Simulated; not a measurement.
# Al2O3: 5 runs along one coordinate

System: Al2O3 (Cm, 5 atoms in the cell).
Method: DFT PBEsol, scalar-relativistic, plane waves, PAW, PAW set soft_1, no spin polarisation.

The 5 runs differ only in the geometry, by a shift of atoms along one path in a fixed cell. The shift s is measured from run 3: Al1 moves along the Cartesian direction (0.87, 0.50, 0.00). The structure derives from a Materials Project entry.

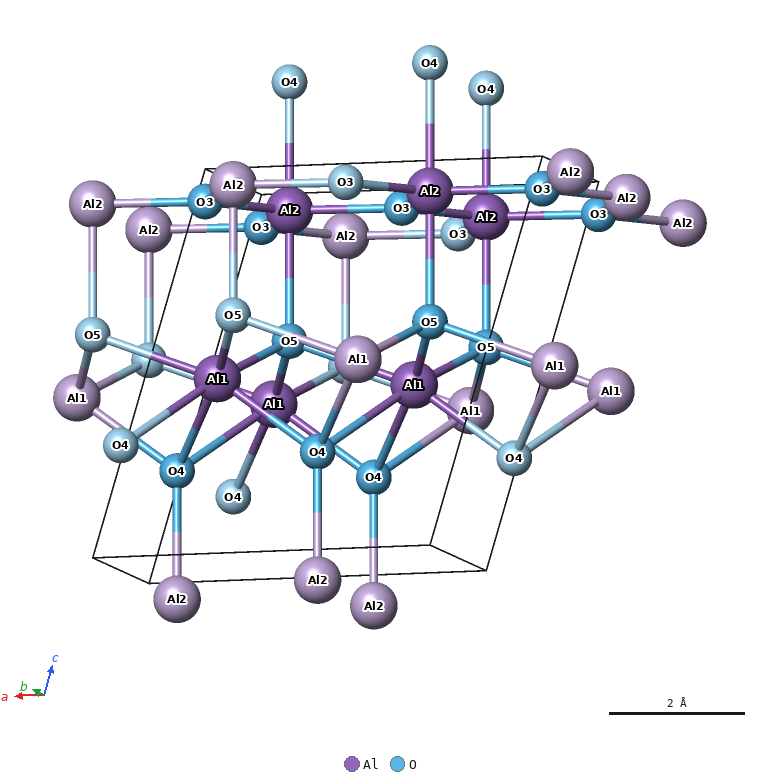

Figure 1. The structure of run 3 (ball-and-stick view of the cell 2 times as large as that of the calculation, set on its symmetry axes, seen at an oblique angle; neighbours outside the cell are drawn fainter; atoms are numbered from 1 in the order of the input). An atom can appear more than once, as a periodic image.

### Input of run 3
```yaml
crystal:
  lattice:
    - [1.507852395, 0.8705589861, 5.7732355065]
    - [-1.507852395, 0.8705589861, 5.7732355065]
    - [0.0, -1.7411179723, 5.7732355065]
  atoms:
    - { symbol: Al, position: [0.8907808839, 0.781655596, 0.781655596] }
    - { symbol: Al, position: [0.3067075237, 0.3067075237, 0.3067075237] }
    - { symbol: O, position: [0.9717980845, 0.9717980845, 0.9717980845] }
    - { symbol: O, position: [0.4178903625, 0.4178903625, 0.4178903625] }
    - { symbol: O, position: [0.1935424801, 0.1935424801, 0.1935424801] }
basis:
  ecutwfc: 420
kpoints:
  mp_grid: { grid: [9, 9, 9] }
hamiltonian:
  xc: pbesol
  pseudopotentials: { kind: paw, paw: { folder: soft_1 } }
scf:
  occupations: { method: gaussian, width: 0.05 }
output:
  forces: true
  stress: true
  eigenvalues: true
```

Command:
```bash
dft run input.yaml --threads 2 --pin off --max-ram 4096MiB --backend cpu --events-out ev --progress --plain --runs-dir out
```

Run 4 differs from it as follows:
```diff
-    - { symbol: Al, position: [0.8907808839, 0.781655596, 0.781655596] }
+    - { symbol: Al, position: [0.9635310759, 0.7452805001, 0.7452805001] }
```

### Results, with one run withheld

```tsv
run	shift s of Al1 (Å)	free energy per atom, from the lowest run given (meV)	pressure (GPa)	gap on the mesh (eV)	force along the path (eV/Å)
1	−0.3800	42.17	4.49	3.74	2.510
2	−0.1900	0.00	1.55	3.99	0.000
3	0.0000	28.26	3.94	3.80	−1.386
4	0.1900	?	?	?	?
5	0.3800	224.15	20.27	3.59	−4.021
```

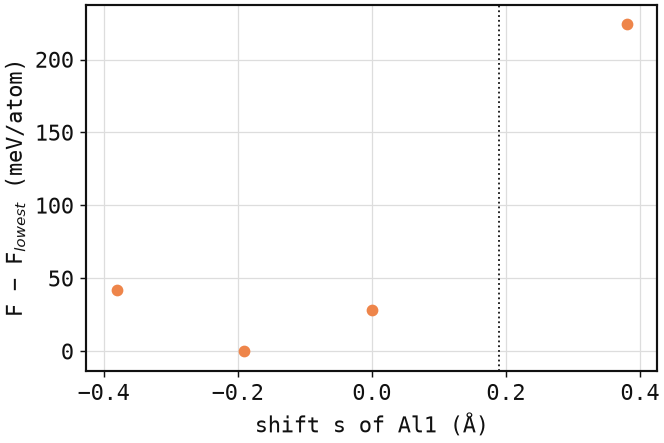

Figure 2. Free energy per atom of the runs given; the dotted line marks run 4.

What should run 4 give?

A quadratic polynomial in the coordinate, fitted to the 4 runs given, misses them by at most 5.23 meV per atom. With x = s + 0.0475, it reads F = 14.49 + 171.72 x + 749.09 x² (meV per atom). At run 4 it gives 97.53 meV per atom, and the run itself gives 102.14. The slope of the fit gives a force −dF/ds of −2.638 eV/Å along the path (summed over the atoms that move), and the printed forces give −2.514 eV/Å. The fit has its minimum at s = −0.1621 Å. The fit misses that run by 4.61 meV per atom. The gap on the mesh lies between 3.59 eV (run 5) and 3.99 eV (run 2); run 4 has 3.65 eV. These are gaps of this functional on this mesh, which can miss the band edges; they aren't the measured gap.

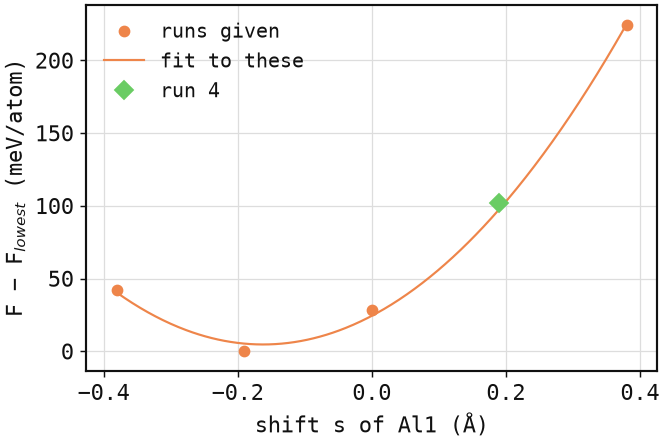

Figure 3. The fit and the withheld run.

### Output, shortened to warnings, some set-up lines, iterations and results (run 4)
```
Warning: [file] the record states the generating functional pbe (its physics header spells it `PBE`), which answers neither for hamiltonian.xc's functional nor for the pbesol family's — results may be inconsistent (PPs are generated against a specific XC)
Warning: [file] the record states the generating functional pbe (its physics header spells it `PBE`), which answers neither for hamiltonian.xc's functional nor for the pbesol family's — results may be inconsistent (PPs are generated against a specific XC)
Basis set: ecut = 420 eV, 877 PW (Γ), FFT grids on a1−a3, a2−a3, a3, exchange–correlation on 48×48×90 points (8 copies of the dense FFT grid, shifted against one another)
Symmetry: 2 space group operations
k-points: 205 of 729 (time reversal used)
Initial density: superposition of atomic densities (chi_scale 0.1, normalization cell, long waves kept (reshape's long-wave potential 0.07 eV rms))
[...]
SCF iter   1: F=—  HF=-2740.308177 eV  |F-HF|=—  |Δ(HF+E_count)|=         —  Δρ=1.31e-1  dr2=7.66e0  ethr=3.10e-3  ⟨swp⟩=6.0  Hψ=19551  notcnv=0
SCF iter   2: F=—  HF=-2738.105848 eV  |F-HF|=—  |Δ(HF+E_count)|=    2.20e0  Δρ=3.46e-2  dr2=3.46e-1  ethr=3.10e-3  ⟨swp⟩=2.7  Hψ=8677  notcnv=0  defer=205
SCF iter   3: F=—  HF=-2738.030727 eV  |F-HF|=—  |Δ(HF+E_count)|=   7.51e-2  Δρ=1.29e-2  dr2=4.52e-2  ethr=1.44e-3  ⟨swp⟩=2.0  Hψ=3745  notcnv=0  defer=205
SCF iter   4: F=—  HF=-2738.025536 eV  |F-HF|=—  |Δ(HF+E_count)|=   5.19e-3  Δρ=6.91e-4  dr2=1.06e-4  ethr=1.88e-4  ⟨swp⟩=3.0  Hψ=5881  notcnv=0  defer=205
SCF iter   5: F=—  HF=-2738.025557 eV  |F-HF|=—  |Δ(HF+E_count)|=   2.05e-5  Δρ=1.60e-4  dr2=7.89e-6  ethr=4.41e-7  ⟨swp⟩=2.0  Hψ=5272  notcnv=0
SCF iter   6: F=—  HF=-2738.025575 eV  |F-HF|=—  |Δ(HF+E_count)|=   1.82e-5  Δρ=5.68e-5  dr2=9.27e-7  ethr=3.29e-8  ⟨swp⟩=2.0  Hψ=5152  notcnv=0
SCF iter   7: F=-2738.025575 eV  HF=-2738.025575 eV  |F-HF|=2.41e-9  |Δ(HF+E_count)|=   2.09e-7  Δρ=8.67e-6  dr2=1.28e-8  ethr=4.17e-10  ⟨swp⟩=3.0  Hψ=13879  notcnv=0
SCF 1 converged in 7 iterations: F = -2738.025575 eV  dr2 = 1.28e-8
SCF converged after 7 iterations
Free energy (F): -2738.025575 eV
Harris-Foulkes:  -2738.025575 eV  (|F-HF|=2.41e-9)
Internal energy: -2738.025575 eV  (E = F + TS)
E sigma→0 (E₀):  -2738.025575 eV
Fermi energy:    9.625395 eV
--- Per-component energies (eV) ---
  E_band       = 11.646483
  E_kinetic    = 568.617143
  E_local      = -1040.315152  (includes V_loc(G=0)·N_el)
  E_nonlocal   = 178.440739
  E_hartree    = 391.315211
  E_xc         = -292.030599
  E_vxc        = -337.626152  (∫ρ·V_xc dr)
  E_paw        = -1387.077922  (= ΣΔE_a)
  E_vpaw       = -140.100646  (= ΣTr[D̂ρ^β])
  E_aug_tail   = 0.002401  (compensation charges beyond the density's cutoff)
  E_ewald      = -1157.121537
  E_core_change = 0.144142  (= ΣΔE_core)
  E_smearing   = -0.000000  (= −TS)
  E_closure    = -0.000000  (closes the sum)
  Σ components = -2738.025575   (vs F -2738.025575, Δ=0.00e0)
--- Forces (eV/Å), atoms counted from 1 ---
  atom   1  Al    -2.17733163    -1.25708300    -3.89236250
  atom   2  Al     0.01950251     0.01125978     2.02237866
  atom   3  O      0.06005780     0.03467439    -0.86677688
  atom   4  O      0.92931310     0.53653917     0.09325153
  atom   5  O      1.16845782     0.67460944     2.64350009
  max |Σ_I F_I| component: 9.10e-6 eV/Å
--- Stress (GPa, compression-positive) ---
       12.164892      -4.108817       0.530963
       -4.108817      16.909345       0.306551
        0.530960       0.306550       2.164638
  P = ⅓ Tr σ = 10.4130 GPa (104.130 kbar)
```

The program warns: the PAW datasets were made with another functional.

Timing: 5 timed runs behind this (PBEsol single point; inputs of 5 atoms) took 5.7 to 17 s of wall time each (median 13 s), on 2 threads of Arm Neoverse N1. The hosts were shared, and the program was a development build.
